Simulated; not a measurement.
Single-point calculation, with input and output: SrPd2

System: SrPd2 (Fd-3m, 6 atoms in the cell).
Method: DFT PBE, scalar-relativistic, plane waves, PAW, no spin polarisation.

The structure derives from an entry of the Crystallography Open Database. Figures and captions count atoms from 1; the log counts them from 0 in places.

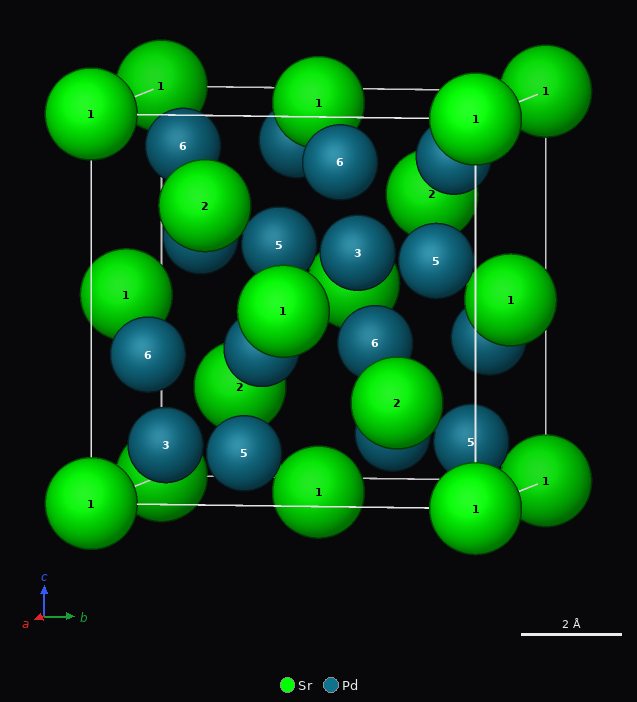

*The input geometry (spheres-only view of the cell 4 times as large as that of the calculation, set on its symmetry axes, seen at an oblique angle; atoms are numbered from 1 in the order of the input).*

### The input
```yaml
crystal:
  lattice:
    - [0.0, 3.913, 3.913]
    - [3.913, 0.0, 3.913]
    - [3.913, 3.913, 0.0]
  atoms:
    - { symbol: Sr, position: [0.0, 0.0, 0.0] }
    - { symbol: Sr, position: [0.25, 0.25, 0.25] }
    - { symbol: Pd, position: [0.625, 0.625, 0.625] }
    - { symbol: Pd, position: [0.125, 0.625, 0.625] }
    - { symbol: Pd, position: [0.625, 0.625, 0.125] }
    - { symbol: Pd, position: [0.625, 0.125, 0.625] }
basis:
  ecutwfc: 420
  fft_grid_basis: typed
kpoints:
  mp_grid: { grid: [8, 8, 8] }
hamiltonian:
  xc: pbe
  pseudopotentials: { kind: paw }
scf:
  occupations: { method: gaussian, width: 0.05 }
  n_extra_bands: 6
output:
  forces: true
  stress: false
  eigenvalues: true
  bader: false
  write_density: false
  volumetric_format: npy
  band_densities:
    - { e_range: [-0.25, 0.25] }
    - { e_range: [-1.2, 0.0] }
    - { e_range: [0.0, 1.2] }
    - { e_range: [-6.05, -4.02] }
    - { e_range: [-4.02, -2.01] }
    - { e_range: [-17.72, -16.96] }
  dos:
    e_range: [-30, 8]
    de: 0.02
    method: { smearing: { sigma: 0.03, scheme: gaussian } }
    projected: { site_lists: { Pd: [Pd], Sr: [Sr] } }
checkpoint:
  read: start.run
  write: ck
  compress: false
  write_wavefunctions: false
  write_every: 100000
```

Launched with:
```bash
dft run input.yaml --threads 2 --pin off --max-ram 4096MiB --backend cpu --events-out ev --progress --plain --runs-dir out
```

### Output
```
scf.n_extra_bands = 6 over 46 filled bands (N_el = 92.0): the run solves 52 bands
Engine: dft, aarch64-unknown-linux-gnu
Pseudopotentials: kind: paw
Pseudopotential: Sr, paw, valence charge 10, recommended cutoff 420 eV (normal), Sr.paw
Pseudopotential: Pd, paw, valence charge 18, recommended cutoff 420 eV (normal), Pd.paw
Functional definition: PBE
  parameter kappa = 0.804
  parameter beta = 0.06672455060314922
  exchange = pbe_x(kappa = kappa, mu = beta*pi^2/3)
  correlation = pbe_c(beta = beta)
Crystal: 6 atoms, lattice volume = 119.828 Å³
Basis set: ecut = 420 eV, 2397 PW (Γ), exchange–correlation on 80×80×80 points (8 copies of the dense FFT grid, shifted against one another)
Bands: 52, of which v1, the nominal top of the filled ones, is band 46 counted from 1 (45 counted from 0)
Symmetry: 48 space group operations
Space group: Fd-3m (ITA 227), of the structure as read, at distance tolerance 4.9e-5 Å
k-points: 29 of 512
Non-local potential: Sr, projectors of the file, l = 0: 3, l = 1: 2, l = 2: 2
Non-local potential: Pd, projectors of the file, l = 0: 2, l = 1: 2, l = 2: 2, l = 3: 1
PAW form: soft (Blöchl's): semilocal exchange-correlation on the pseudo side does not see the compensation charge
PAW one-centre angular grid: Sr, 110 points (default); XC on 64 Gauss nodes
PAW one-centre angular grid: Pd, 590 points (default); XC on 64 Gauss nodes
Initial density: read from a saved state, or passed on in memory by an earlier SCF of this step, an earlier step, the calling program or the single point that the run made first
Stability of the state it starts from, as read at its close in the unpolarized treatment: not read negative (Ritz values of 1 − χ₀K, real part plus size of imaginary part, from 0.96 to 1.1, by its mixing steps under the symmetry group of the SCF that read it)
Initial wavefunctions: pseudopotential atomic-orbital guess
Functional: x = pbe(κ = 0.804, μ = 0.2195149727645171), c = pbe(β = 0.06672455060314922)
iter 1 solved again at ethr=3.59e-6 eV; its pass at ethr=3.10e-3 eV (dr2=3.30e-3 eV) is discarded
SCF iter   1: F=—  HF=-34983.613058 eV  |F-HF|=—  |Δ(HF+E_count)|=         —  Δρ=3.46e-6  dr2=1.16e-8  ethr=3.59e-6  ⟨swp⟩=3.0  Hψ=10460  notcnv=0
eigensolver tolerance schedule: the retry pair's looser diagonalisation over-reported the residual by 285350.59 of it (diagonalisation noise at an unbounded share of the residual, at the tolerance the schedule requests for it); recorded, not acted on — ethr = c·dr2/N_el stays at c = 1.0e-1
preconditioner: auto → Kerker (q_TF=auto, 2.611 Å⁻¹)  [metal: Δε(μ)=0.052 eV  Ē_g=7.688 eV  σ=0.050 eV  W_gap=0.45  n_scr=26 (ndim 8)  ℏωp=25.4 eV  f_vac=0.000  D(μ)=4.00/eV (n_scr^D=26)]
SCF iter   2: F=—  HF=-34983.613061 eV  |F-HF|=—  |Δ(HF+E_count)|=   2.70e-6  Δρ=2.21e-6  dr2=4.92e-9  ethr=1.26e-11  ⟨swp⟩=9.0  Hψ=8635  notcnv=0
SCF iter   3: F=-34983.613061 eV  HF=-34983.613061 eV  |F-HF|=1.26e-9  |Δ(HF+E_count)|=  7.06e-10  Δρ=1.35e-6  dr2=1.92e-9  ethr=5.35e-12  ⟨swp⟩=1.9  Hψ=3388  notcnv=0
SCF 1 converged in 3 iterations: F = -34983.613061 eV  dr2 = 1.92e-9
  greatest PAW one-centre occupation: 0.999 electrons in one spin orbital (limit 2), on the Pd atom at site 4 (counted from 0), in its partial waves of l = 0
NSCF: frozen V_eff on 27 k-points
SCF converged after 3 iterations
Free energy (F): -34983.613061 eV
Harris-Foulkes:  -34983.613061 eV  (|F-HF|=1.26e-9)
Internal energy: -34983.608066 eV  (E = F + TS)
E sigma→0 (E₀):  -34983.610564 eV
Entropy (-TS):   -0.004995 eV (-0.832 meV/atom)
Fermi energy:    14.863907 eV
--- Per-component energies (eV) ---
  E_band       = -962.941142
  E_kinetic    = 2558.085537
  E_local      = -11075.783253  (includes V_loc(G=0)·N_el)
  E_nonlocal   = 1270.838926
  E_hartree    = 4431.753072
  E_xc         = -1025.876864
  E_vxc        = -1176.463463  (∫ρ·V_xc dr)
  E_paw        = -20391.890842  (= ΣΔE_a)
  E_vpaw       = -1403.130061  (= ΣTr[D̂ρ^β])
  E_aug_tail   = 0.000746  (compensation charges beyond the density's cutoff)
  E_ewald      = -10750.735388
  E_smearing   = -0.004995  (= −TS)
  E_closure    = -0.000000  (closes the sum)
  Σ components = -34983.613061   (vs F -34983.613061, Δ=0.00e0)
--- Forces (eV/Å), atoms counted from 1 ---
  atom   1  Sr    -0.00000000    -0.00000000     0.00000000
  atom   2  Sr    -0.00000000     0.00000000     0.00000000
  atom   3  Pd     0.00000000    -0.00000000     0.00000000
  atom   4  Pd     0.00000000    -0.00000000    -0.00000000
  atom   5  Pd     0.00000000    -0.00000000    -0.00000000
  atom   6  Pd     0.00000000    -0.00000000    -0.00000000
  max |Σ_I F_I| component: 6.94e-18 eV/Å
--- Band table (eV; the first three rows and the last of 29) ---
  k-point 0: bands = ["-69.2226", "-69.1886", "-69.1886", "-69.1886", "-35.1604", "-35.0173", "-35.0173", "-35.0173", "-34.9751", "-34.9751", "-34.8627", "-34.8627", "-34.8627", "-34.8210", "-34.8210", "-34.8210", "-20.4255", "-20.2562", "-2.6972", "-2.6972", "-2.6972", "-2.2525", "-2.2525", "-2.2525", "8.8303", "10.1585", "10.5866", "10.5866", "10.5866", "11.2421", "11.2421", "11.5813", "11.5813", "11.5813", "13.2755", "13.2755", "13.2755", "13.3667", "13.3667", "13.3667", "13.3865", "13.3865", "14.8610", "14.8610", "14.8610", "15.3459", "15.3459", "15.9367", "15.9367", "15.9367", "16.5710", "17.9505"]
  k-point 1: bands = ["-69.2217", "-69.1896", "-69.1886", "-69.1886", "-35.1525", "-35.0150", "-35.0138", "-35.0138", "-34.9731", "-34.9731", "-34.8666", "-34.8666", "-34.8627", "-34.8316", "-34.8226", "-34.8226", "-20.4206", "-20.2610", "-2.7043", "-2.7043", "-2.6956", "-2.2587", "-2.2443", "-2.2443", "8.9697", "10.2554", "10.6280", "10.6478", "10.6478", "11.2792", "11.2792", "11.5273", "11.6026", "11.6026", "13.1711", "13.1711", "13.2376", "13.2678", "13.3276", "13.3276", "13.3618", "13.3618", "14.4683", "14.4683", "14.8610", "15.5367", "15.6448", "15.6448", "16.1244", "16.1943", "16.1943", "17.8895"]
  k-point 2: bands = ["-69.2191", "-69.1922", "-69.1886", "-69.1886", "-35.1326", "-35.0062", "-35.0061", "-35.0061", "-34.9656", "-34.9656", "-34.8791", "-34.8791", "-34.8627", "-34.8610", "-34.8256", "-34.8256", "-20.4073", "-20.2742", "-2.7203", "-2.7203", "-2.7000", "-2.2638", "-2.2257", "-2.2257", "9.3373", "10.5162", "10.7540", "10.7993", "10.7993", "11.3926", "11.3926", "11.4135", "11.6912", "11.6912", "12.8874", "12.8981", "12.8981", "13.1745", "13.1745", "13.2495", "13.3500", "13.3500", "13.9113", "13.9113", "14.3470", "14.8609", "16.0211", "16.1806", "16.1806", "16.5876", "16.5876", "17.7419"]
  k-point 28: bands = ["-69.2056", "-69.2056", "-69.1886", "-69.1886", "-35.0367", "-35.0367", "-34.9755", "-34.9755", "-34.9332", "-34.9332", "-34.9299", "-34.9299", "-34.8844", "-34.8844", "-34.8495", "-34.8495", "-20.3406", "-20.3406", "-2.8103", "-2.8103", "-2.4790", "-2.4790", "-2.1404", "-2.1404", "10.8252", "10.8252", "11.2437", "11.2437", "11.4194", "11.4194", "11.5896", "11.5896", "12.0897", "12.0897", "12.2165", "12.2165", "12.4528", "12.4528", "12.6048", "12.6048", "13.1041", "13.1041", "13.1740", "13.1740", "13.8745", "13.8745", "15.2454", "15.2454", "17.5431", "17.5431", "17.8871", "17.8871"]
--- Band densities, each state counted as filled ---
  window                                       electrons  max residual (eV)  cut levels
  e_range: [-0.25, 0.25]                        1.667969             2.6e-6           0
  e_range: [-1.2, 0]                            4.074219             2.6e-6           0
  e_range: [0, 1.2]                             2.652344             2.7e-6           0
  e_range: [-6.05, -4.02]                       3.855469             2.3e-6           0
  e_range: [-4.02, -2.01]                      24.832031             2.4e-6           0
  e_range: [-17.72, -16.96]                    12.000000             1.7e-6           0
```

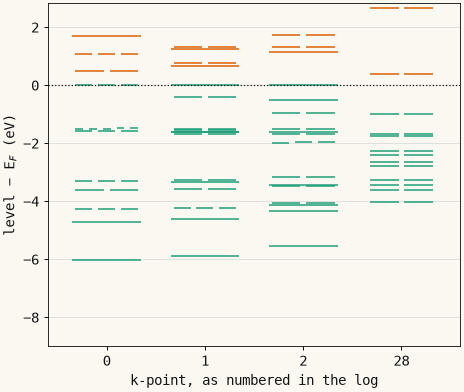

*Kohn–Sham levels near the Fermi level (dotted) at the few k-points that the log prints; levels within 0.02 eV of each other stand side by side.*

The system is metallic on the full mesh.

### Key numbers

| quantity | value |
| --- | --- |
| outcome | converged |
| space group (tolerance 0.01 Å) | Fd-3m (227) |
| electrons treated | 92 |
| free energy | −34983.6131 eV |
| Fermi energy | 14.864 eV |
| gap on the k-point mesh | none (metallic) |
| largest force (length of the vector) | under 0.001 eV/Å |
| hardware | 2 threads of Arm Neoverse N1, 98 GiB of memory available, shared host |
| wall time | 17 s (CPU time 32 s) |
| peak memory | 0.45 GiB |
